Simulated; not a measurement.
# C₅H₈: a spread of methods and bases

How do the results and run time of C₅H₈ respond when the settings are drawn wide?

Computed with an electronic-structure code, Gaussian basis. Level: the settings change from run to run.

### 1 The molecule

The structure was relaxed beforehand with PBE0-D4 in a triple-zeta def2 set.

SMILES `C#CC(C)C`, 13 atoms, charge 0, spin multiplicity 1.

Atoms are counted from 1 here; the program's logs count them from 0.

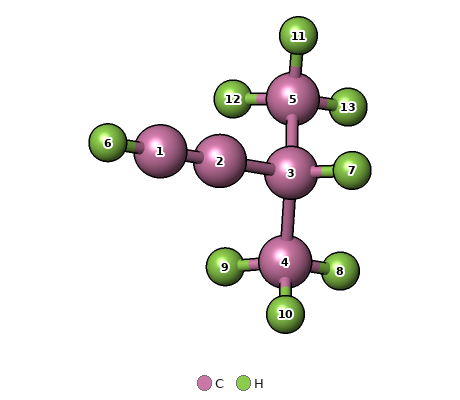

The geometry (carbon pink, hydrogen green); atoms are numbered from 1 in the order of the file.

### 2 PBE0/def2-TZVPD

This run has D3(BJ) with three-body dispersion.

The input, in.yaml:

```yaml
crystal:
  periodic: [false, false, false]
  atoms:
    - {symbol: C, position_ang: [-1.208111, 1.737683, -1.349812]}
    - {symbol: C, position_ang: [-0.469666, 0.944905, -0.831657]}
    - {symbol: C, position_ang: [0.408644, -0.023482, -0.186246]}
    - {symbol: C, position_ang: [0.661360, 0.358413, 1.271753]}
    - {symbol: C, position_ang: [-0.159983, -1.437052, -0.304362]}
    - {symbol: H, position_ang: [-1.858940, 2.441246, -1.812013]}
    - {symbol: H, position_ang: [1.368314, 0.003845, -0.717481]}
    - {symbol: H, position_ang: [1.353791, -0.350514, 1.731731]}
    - {symbol: H, position_ang: [-0.272889, 0.342548, 1.837478]}
    - {symbol: H, position_ang: [1.087406, 1.359705, 1.349182]}
    - {symbol: H, position_ang: [-0.318065, -1.712812, -1.347943]}
    - {symbol: H, position_ang: [-1.118920, -1.506812, 0.213992]}
    - {symbol: H, position_ang: [0.527059, -2.157702, 0.145368]}
basis:
  gaussian: {orbitals: def2-TZVPD}
hamiltonian: {xc: {name: PBE0}, dispersion: d3bjatm}
output: {forces: true}
```

Launch:

```sh
$ dft run in.yaml --threads 4 --pin off --events-out ev --progress --plain --max-ram 10444MiB
```

The log of the run (excerpt; [...] marks lines left out):

```text
Functional definition: PBE0
  name "PBE0"
  cite "Adamo & Barone, J. Chem. Phys. 110, 6158 (1999) doi:10.1063/1.478522"
  cite "Perdew, Burke & Ernzerhof, Phys. Rev. Lett. 77, 3865 (1996) doi:10.1103/PhysRevLett.77.3865"
  parent pbe
[...]
1278 factors; their error is unknown
[...]
mean field -5309.04483522 eV, -195.1037990944 hartree, gradient 2.3e-5 eV, S^2 0.000000; 0 other end points of the search recorded, 0 dependent functions left out
[...]
reference -5309.04487399 eV, -195.1038005193 hartree; 19, 19 occupied and 238, 238 virtual orbitals, 1278 factors
Total energy: -5309.26250058 eV, -195.1117981490 hartree
Atom 0 at    -1.208111     1.737683    -1.349812 Å, force    -0.009817     0.007897    -0.003947 eV/Å
Atom 1 at    -0.469666     0.944905    -0.831657 Å, force     0.014325    -0.012676     0.007055 eV/Å
Atom 2 at     0.408644    -0.023482    -0.186246 Å, force     0.000698    -0.000758     0.000486 eV/Å
Atom 3 at     0.661360     0.358413     1.271753 Å, force     0.000159    -0.001758     0.001620 eV/Å
Atom 4 at    -0.159983    -1.437052    -0.304362 Å, force     0.000254    -0.001456     0.001866 eV/Å
Atom 5 at    -1.858940     2.441246    -1.812013 Å, force    -0.000325     0.001496    -0.001573 eV/Å
Atom 6 at     1.368314     0.003845    -0.717481 Å, force    -0.004283     0.002406    -0.000490 eV/Å
Atom 7 at     1.353791    -0.350514     1.731731 Å, force    -0.001023    -0.000821    -0.001802 eV/Å
Atom 8 at    -0.272889     0.342548     1.837478 Å, force    -0.000724    -0.000458    -0.002016 eV/Å
Atom 9 at     1.087406     1.359705     1.349182 Å, force    -0.000401     0.000050    -0.001869 eV/Å
Atom 10 at    -0.318065    -1.712812    -1.347943 Å, force     0.000395     0.001870    -0.000330 eV/Å
Atom 11 at    -1.118920    -1.506812     0.213992 Å, force     0.000463     0.002093     0.000260 eV/Å
Atom 12 at     0.527059    -2.157702     0.145368 Å, force     0.000280     0.002116     0.000739 eV/Å
Dipole moment:     0.096392    -0.112200     0.077594 e Å
```

Wall time 4.4 s (4 threads of Arm Neoverse V1, shared host); peak memory 0.68 GiB.

Largest force 0.020 eV/Å, dipole 0.80 D.

### 3 B2PLYP/ANO-RCC-VTZP

Options: multiplicity 3.

Changes to in.yaml since step 2:

```diff
@@ -17,4 +17,5 @@
 basis:
-  gaussian: {orbitals: def2-TZVPD}
-hamiltonian: {xc: {name: PBE0}, dispersion: d3bjatm}
+  gaussian: {orbitals: ANO-RCC-VTZP}
+magnetization: {spin_polarized: true, initial_magnetization: 2}
+hamiltonian: {xc: {name: B2PLYP}}
 output: {forces: true}
```

The command is unchanged.

The log of the run (excerpt; [...] marks lines left out):

```text
Functional definition: B2PLYP
  name "B2PLYP"
  cite "Grimme, J. Chem. Phys. 124, 034108 (2006) doi:10.1063/1.2148954"
  cite "Becke, Phys. Rev. A 38, 3098 (1988) doi:10.1103/PhysRevA.38.3098"
  cite "Lee, Yang & Parr, Phys. Rev. B 37, 785 (1988) doi:10.1103/PhysRevB.37.785"
[...]
1487 factors; integrals over basis functions are off by at most 1.1e-3 eV
[...]
mean field -5300.17196942 eV, -194.7777272907 hartree, gradient 1.2e-6 eV, S^2 2.011343; 4 other end points of the search recorded, 0 dependent functions left out
5 core orbitals not correlated: weight in the atoms' cores, before any rotation towards them, 1.000 or more for the frozen orbitals, at most 0.000 for the correlated occupied ones
reference -5300.17218680 eV, -194.7777352792 hartree; 15, 13 occupied and 242, 244 virtual orbitals, 1487 factors
second order -25.99936164 eV of doubles, -0.00000000 eV of singles
[...]
Atom 3 at     0.661360     0.358413     1.271753 Å, force     0.115944     0.104606     0.295358 eV/Å
Atom 4 at    -0.159983    -1.437052    -0.304362 Å, force    -0.076728    -0.316548    -0.074341 eV/Å
Atom 5 at    -1.858940     2.441246    -1.812013 Å, force     0.165645    -0.175833     0.113917 eV/Å
Atom 6 at     1.368314     0.003845    -0.717481 Å, force     0.644349    -0.252056    -0.048637 eV/Å
Atom 7 at     1.353791    -0.350514     1.731731 Å, force    -0.007467     0.056548    -0.058840 eV/Å
Atom 8 at    -0.272889     0.342548     1.837478 Å, force     0.082179    -0.015568    -0.077023 eV/Å
Atom 9 at     1.087406     1.359705     1.349182 Å, force    -0.023148    -0.097913     0.002663 eV/Å
Atom 10 at    -0.318065    -1.712812    -1.347943 Å, force     0.025883     0.009369     0.096774 eV/Å
Atom 11 at    -1.118920    -1.506812     0.213992 Å, force     0.103252     0.030455    -0.036588 eV/Å
Atom 12 at     0.527059    -2.157702     0.145368 Å, force    -0.008166     0.055078    -0.060160 eV/Å
Dipole moment:    -0.015039    -0.039338     0.052660 e Å
```

Wall time 87 s (4 threads of Arm Neoverse V1, shared host); peak memory 1.6 GiB.

Largest force 12.255 eV/Å, dipole 0.32 D, ⟨S²⟩ 2.011.

### 4 RPA/def2-mTZVP

This run has a grid of angular degree 11.

Changes to in.yaml since step 3:

```diff
@@ -17,5 +17,4 @@
 basis:
-  gaussian: {orbitals: ANO-RCC-VTZP}
-magnetization: {spin_polarized: true, initial_magnetization: 2}
-hamiltonian: {xc: {name: B2PLYP}}
-output: {forces: true}
+  gaussian: {orbitals: def2-mTZVP, final_grid: {core_spheres: 5, valence_spheres: 4, degree: 11}}
+hamiltonian: {xc: {name: PBE}}
+correlation: {method: rpa}
```

Same command.

The log of the run (excerpt; [...] marks lines left out):

```text
Functional definition: PBE
  name "PBE"
  cite "Perdew, Burke & Ernzerhof, Phys. Rev. Lett. 77, 3865 (1996) doi:10.1103/PhysRevLett.77.3865"
  parent pbe
[...]
1169 factors; integrals over basis functions are off by at most 1.1e-3 eV
[...]
mean field -5307.81565174 eV, -195.0586274348 hartree, gradient 4.5e-6 eV, S^2 0.000000; 0 other end points of the search recorded, 0 dependent functions left out
5 core orbitals not correlated: weight in the atoms' cores, before any rotation towards them, 1.000 or more for the frozen orbitals, at most 0.000 for the correlated occupied ones
reference -5277.51743385 eV, -193.9451884641 hartree; 14, 14 occupied and 100, 100 virtual orbitals, 1169 factors
Total energy: -5307.00620552 eV, -195.0288808350 hartree
```

Run time: 1.2 s. Hardware: 4 threads of Arm Neoverse V1, shared host.

### 5 wB97X-V/cc-pVDZ

Set apart from the defaults: atoms shaken by 0.15 Å.

The input, in.yaml:

```yaml
crystal:
  periodic: [false, false, false]
  atoms:
    - {symbol: C, position_ang: [-1.092403, 1.710075, -1.326318]}
    - {symbol: C, position_ang: [-0.645834, 1.067555, -0.863737]}
    - {symbol: C, position_ang: [0.319311, 0.266867, -0.155813]}
    - {symbol: C, position_ang: [0.772328, 0.132632, 1.302218]}
    - {symbol: C, position_ang: [-0.111463, -1.608905, -0.166686]}
    - {symbol: H, position_ang: [-1.844964, 2.386737, -2.047507]}
    - {symbol: H, position_ang: [1.212236, 0.172786, -0.589474]}
    - {symbol: H, position_ang: [1.218602, -0.267603, 1.662645]}
    - {symbol: H, position_ang: [-0.368490, 0.434538, 1.767842]}
    - {symbol: H, position_ang: [1.131715, 1.383180, 1.235529]}
    - {symbol: H, position_ang: [-0.464270, -1.668617, -1.263702]}
    - {symbol: H, position_ang: [-1.093359, -1.635679, 0.130433]}
    - {symbol: H, position_ang: [0.669928, -1.929028, 0.114430]}
basis:
  gaussian: {orbitals: cc-pVDZ}
hamiltonian: {xc: {name: wB97X-V}}
```

Same command.

The log of the run (excerpt; [...] marks lines left out):

```text
Functional definition: wB97X-V
  name "wB97X-V"
  cite "Mardirossian & Head-Gordon, Phys. Chem. Chem. Phys. 16, 9904 (2014) doi:10.1039/C3CP54374A"
  cite "Becke, J. Chem. Phys. 107, 8554 (1997) doi:10.1063/1.475007"
  cite "Vydrov & Van Voorhis, J. Chem. Phys. 133, 244103 (2010) doi:10.1063/1.3521275"
[...]
      + integral(e_c_pw_opposite_spin*poly(b97_u_opposite, cos0, cos1)) + vv10(b, c)
1364 factors; their error is unknown
355 factors; integrals over basis functions are off by at most 6.3e-6 eV
[...]
mean field -5290.06600238 eV, -194.4063398518 hartree, gradient 4.0e-5 eV, S^2 0.000000; 0 other end points of the search recorded, 0 dependent functions left out
reference -5290.06600063 eV, -194.4063397876 hartree; 19, 19 occupied and 91, 91 virtual orbitals, 1364 factors
Total energy: -5290.06600063 eV, -194.4063397876 hartree
```

It took 3.9 s on 4 threads of Arm Neoverse V1, shared host; peak memory 0.28 GiB.

### 6 B97/pcseg-2

This run has charge -1, multiplicity 2, atoms shaken by 0.15 Å, a grid of angular degree 23.

The input, in.yaml:

```yaml
crystal:
  periodic: [false, false, false]
  atoms:
    - {symbol: C, position_ang: [-1.219628, 1.691252, -1.317382]}
    - {symbol: C, position_ang: [-0.510795, 1.046904, -0.901700]}
    - {symbol: C, position_ang: [0.298875, 0.101283, -0.107366]}
    - {symbol: C, position_ang: [0.424251, 0.444384, 1.049171]}
    - {symbol: C, position_ang: [-0.088194, -1.323970, -0.251896]}
    - {symbol: H, position_ang: [-1.695874, 2.136623, -1.822672]}
    - {symbol: H, position_ang: [1.429502, -0.120543, -0.505457]}
    - {symbol: H, position_ang: [1.533126, -0.385494, 1.476826]}
    - {symbol: H, position_ang: [-0.026493, 0.261929, 1.788677]}
    - {symbol: H, position_ang: [1.167971, 1.126542, 1.444013]}
    - {symbol: H, position_ang: [-0.257761, -1.716341, -1.163060]}
    - {symbol: H, position_ang: [-1.192592, -1.616348, 0.057331]}
    - {symbol: H, position_ang: [0.368425, -2.306346, 0.212307]}
basis:
  gaussian: {orbitals: pcseg-2, final_grid: {core_spheres: 8, valence_spheres: 7, degree: 23}}
total_charge: -1
magnetization: {spin_polarized: true, initial_magnetization: 1}
hamiltonian: {xc: {name: B97}}
```

The command is unchanged.

The log of the run (excerpt; [...] marks lines left out):

```text
Functional definition: B97
  name "B97"
  cite "Becke, J. Chem. Phys. 107, 8554 (1997) doi:10.1063/1.475007"
[...]
      + integral(e_c_pw_opposite_spin*poly(b97_u_opposite, cos0, cos1, cos2))
1216 factors; their error is unknown
[...]
mean field -5302.12490555 eV, -194.8494963697 hartree, gradient 5.4e-5 eV, S^2 0.751051; 2 other end points of the search recorded, 0 dependent functions left out
reference -5302.12495099 eV, -194.8494980396 hartree; 20, 19 occupied and 242, 243 virtual orbitals, 1216 factors
Total energy: -5302.12495099 eV, -194.8494980396 hartree
```

Wall time 7 s (4 threads of Arm Neoverse V1, shared host); peak memory 0.84 GiB.

⟨S²⟩ 0.751.

[end of part 1 of 2]
